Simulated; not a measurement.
# Charge states of H_i in ZnSe

An H interstitial, placed at a bond centre next to Se (H_i) in ZnSe (F4̄3m), in a supercell of 54 atoms. The total energies were computed with r²SCAN. Formation energies are given with chemical potentials of the pure elements. Each straight piece belongs to one charge state, whose charge is the slope; dots mark the transition levels.

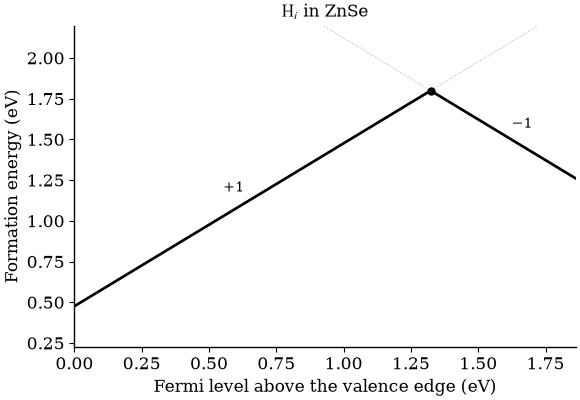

As the Fermi level rises through the gap, the lowest state goes +1 → −1. The transition level is ε(+1/−1) = 1.32 eV above the valence edge. 0 is never the lowest state: the defect goes from +1 straight to −1, which is called negative-U behaviour.

Charge states from +1 to −1 were run. Only this site was run; in some charge states another one may be lower. The corrections for finite cell size reach 0.19 eV. The gap is 1.86 eV in r²SCAN, as a rule still less than the measured one. H is taken from the pure element. If one of its compounds is more stable under these conditions, the defect costs more, by the same amount in every charge state.

Measured cost of this study's runs, whether or not they are used above, all on 4 threads of Arm Neoverse V2, shared host:

| run | level | formula | atoms | charge | k-mesh | cutoff | runs | wall time |
| --- | --- | --- | --- | --- | --- | --- | --- | --- |
| SCF | r2SCAN | ZnSe | 2 | 0 | 9×9×9 | 500 eV | 1 | 1.4 s |
| SCF | r2SCAN | ZnSe | 54 | 0 | 1×1×1 | 500 eV | 1 | 39 s |
| relaxation of atoms | r2SCAN | Zn27HSe27 | 55 | -1 | 1×1×1 | 500 eV | 1 | 14 min |
| relaxation of atoms | r2SCAN, spin-polarised | Zn27HSe27 | 55 | 0 | 1×1×1 | 500 eV | 1 | 13 min |
| relaxation of atoms | r2SCAN | Zn27HSe27 | 55 | +1 | 1×1×1 | 500 eV | 1 | 6.3 min |
| relaxation of atoms and bands | r2SCAN | ZnSe | 2 | 0 | 3×3×3 | 500 eV | 1 | 3.3 s |
| SCF, from a saved state | r2SCAN | Zn27HSe27 | 55 | -1 | 2×2×2 | 500 eV | 1 | 4.9 min |
| SCF, from a saved state | r2SCAN, spin-polarised | Zn27HSe27 | 55 | 0 | 2×2×2 | 500 eV | 2 | 12 min each |
| SCF and fields at the nuclei, from a saved state | r2SCAN, spin-polarised | Zn27HSe27 | 55 | 0 | 2×2×2 | 500 eV | 1 | 11 min |
| SCF, from a saved state | r2SCAN | Zn27HSe27 | 55 | +1 | 2×2×2 | 500 eV | 1 | 4.5 min |
| SCF and bands | r2SCAN | ZnSe | 2 | 0 | 6×6×6 | 500 eV | 1 | 3.2 s |
| place-levels (post-processing) | r2SCAN | Zn27HSe27 | 55 | 0 | – | – | 1 | 0.26 s |

Each time is that of one step. Some steps read the files of earlier runs, which need not all be listed here.
